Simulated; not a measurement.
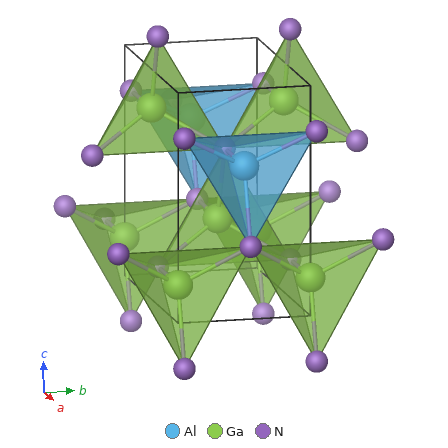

System: AlGa₃N₄, space group Pm (No. 6). The picture shows the cell.

Input of the run:
```
crystal:
  lattice:
    - [5.1388120946, 0.0, 9.09434e-05]
    - [0.0, 3.1634480333, 0.0]
    - [-0.0036157252, 0.0, 5.4771088326]
  atoms:
    - { symbol: Al, position: [0.0005546372, 0.5, 0.6672909972] }
    - { symbol: Ga, position: [0.4991812417, 0.5, 0.3350524077] }
    - { symbol: Ga, position: [0.4992311982, 0.0, 0.8314664859] }
    - { symbol: Ga, position: [0.999899138, 0.0, 0.1661995889] }
    - { symbol: "N", position: [0.1194217576, 0.5, 0.3406022587] }
    - { symbol: "N", position: [0.1173154929, 0.0, 0.8259313606] }
    - { symbol: "N", position: [0.6202620996, 0.0, 0.1661888852] }
    - { symbol: "N", position: [0.6317344446, 0.5, 0.6672690158] }
kpoints:
  mp_grid: { grid: [4, 6, 4] }
hamiltonian:
  xc: r2scan
scf:
  occupations: { method: fixed }
dielectric: {}
```

Launched with:
```bash
dft run input.yaml --threads 4 --pin off --max-ram 5529MiB --backend cpu --events-out ev --progress --plain --runs-dir out
```

Method: Born effective charges by linear response at the zone centre, in units of the proton charge, Cartesian axes of the given cell; DFT, r2SCAN, plane waves, PAW. Level: r2SCAN, no spin polarisation.

```tsv
setting	value
periodic directions	3
potentials	PAW
wave cutoff	500 eV
k mesh	4×6×4
```

Predict the mean Born effective charge of each atom. The cases: Al; Ga 1; Ga 2; Ga 3; N 1; N 2; N 3; N 4.

The largest in size is that of N 4, −2.69 e, and the charges add up to 0.00 e. Ga 3 is the most anisotropic: its diagonal components run from 2.51 to 2.84 e.

```csv
atom,mean Born effective charge (e),Born charge xx (e),Born charge zz (e)
Al,2.62,2.727,2.630
Ga 1,2.66,2.693,2.660
Ga 2,2.64,2.664,2.610
Ga 3,2.66,2.837,2.512
N 1,-2.64,-2.733,-2.543
N 2,-2.59,-2.734,-2.575
N 3,-2.66,-2.734,-2.614
N 4,-2.69,-2.720,-2.680
```

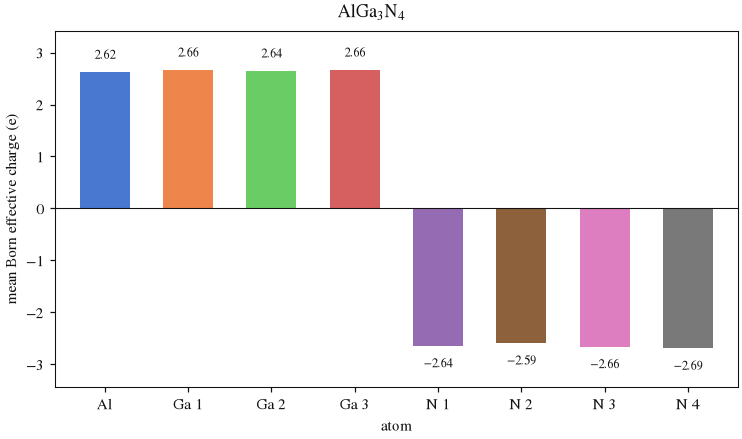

The run behind this (8 atoms in its input) took 2.7 min of wall time on 4 threads of Arm Neoverse V1, with a peak memory of 1.7 GiB. The host was shared, and the program was a development build.
